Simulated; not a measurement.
## Single-point calculation of C$_{2}$HO (charge −1)

C$_{2}$HO, charge −1, computed with RKS wB97M-V/def2-TZVPPD.

The geometry comes from this level: PBE0-D4/def2-TZVPD.

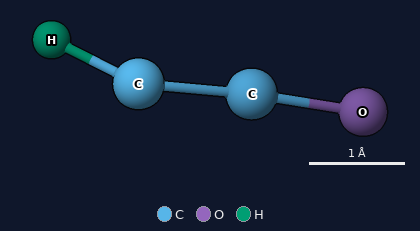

The structure as given in the input (ball-and-stick view, seen at an oblique angle).

### Results in brief

| quantity | value |
| --- | --- |
| outcome | converged |
| total energy | −4136.6499 eV |
| SCF solution under orbital rotations | stable |
| hardware | 2 threads of Arm Neoverse V2, 95 GiB of memory available, shared host |
| wall time | 3.4 s (CPU time 6.5 s) |
| peak memory | 0.21 GiB |

### Input file
```yaml
crystal:
  periodic: [false, false, false]
  atoms:
    - {symbol: C, position_ang: [-0.627569, 0.368378, -0.132371]}
    - {symbol: C, position_ang: [0.315432, -0.363356, 0.260050]}
    - {symbol: O, position_ang: [1.130348, -1.126495, 0.741203]}
    - {symbol: H, position_ang: [-0.818211, 1.121474, -0.868883]}
basis:
  gaussian: {orbitals: "def2-TZVPPD.json"}
total_charge: -1
hamiltonian: {xc: {name: wB97M-V}}
```

Run as:
```bash
dft run in.yaml --threads 2 --pin off --events-out ev --progress --plain --max-ram 4352MiB
```

### Log
```
Functional definition: wB97M-V
  name "wB97M-V"
  cite "Mardirossian & Head-Gordon, J. Chem. Phys. 144, 214110 (2016) doi:10.1063/1.4952647"
  cite "Becke, J. Chem. Phys. 107, 8554 (1997) doi:10.1063/1.475007"
  cite "Vydrov & Van Voorhis, J. Chem. Phys. 133, 244103 (2010) doi:10.1063/1.3521275"
  # Of w^i u^j: cxij and so on, Table III.
  parameter omega = 0.3/bohr
  parameter cx = 0.15
  parameter cx01 = 1.007
  parameter cx10 = 0.259
  parameter css00 = 0.443
  parameter css04 = -1.437
  parameter css10 = -4.535
  parameter css20 = -3.390
  parameter css43 = 4.278
  parameter cos00 = 1.000
  parameter cos10 = 1.358
  parameter cos20 = 2.924
  parameter cos21 = -8.812
  parameter cos60 = -1.390
  parameter cos61 = 9.142
  parameter b = 6.0
  parameter c = 0.01
  gx(w, u) = 1 - cx + cx01*u + cx10*w
  gss(w, u) = css00 + css04*u^4 + css10*w + css20*w^2 + css43*w^4*u^3
  gos(w, u) = cos00 + cos10*w + (cos20 + cos21*u)*w^2 + (cos60 + cos61*u)*w^6
  exchange = spin_sum(e_x_unif_sr(omega)*gx(b97_w, b97_u_x)) + cx*exact_x_sr(omega) + exact_x_lr(omega)
  correlation = spin_sum(e_c_pw_mod_same_spin*gss(b97_w, b97_u_same))
      + integral(e_c_pw_mod_opposite_spin*gos(b97_w_opposite, b97_u_opposite)) + vv10(b, c)
591 factors; their error is unknown
172 factors; integrals over basis functions are off by at most 3.3e-5 eV
mean field evaluation 1: about -4133.8759 eV, gradient 3.4e1 eV
mean field evaluation 2: about -4132.1133 eV, gradient 4.6e1 eV
mean field evaluation 4: about -4136.6274 eV, gradient 2.7e0 eV
mean field evaluation 8: about -4136.6439 eV, gradient 4.7e-2 eV
mean field evaluation 16: about -4136.6498 eV, gradient 1.5e-4 eV
mean field -4136.64981382 eV, -152.0190767359 hartree, gradient 4.6e-5 eV, S^2 0.000000; 0 other end points of the search recorded, 0 dependent functions left out
reference -4136.64986384 eV, -152.0190785740 hartree; 11, 11 occupied and 120, 120 virtual orbitals, 591 factors
Total energy: -4136.64986384 eV, -152.0190785740 hartree
```
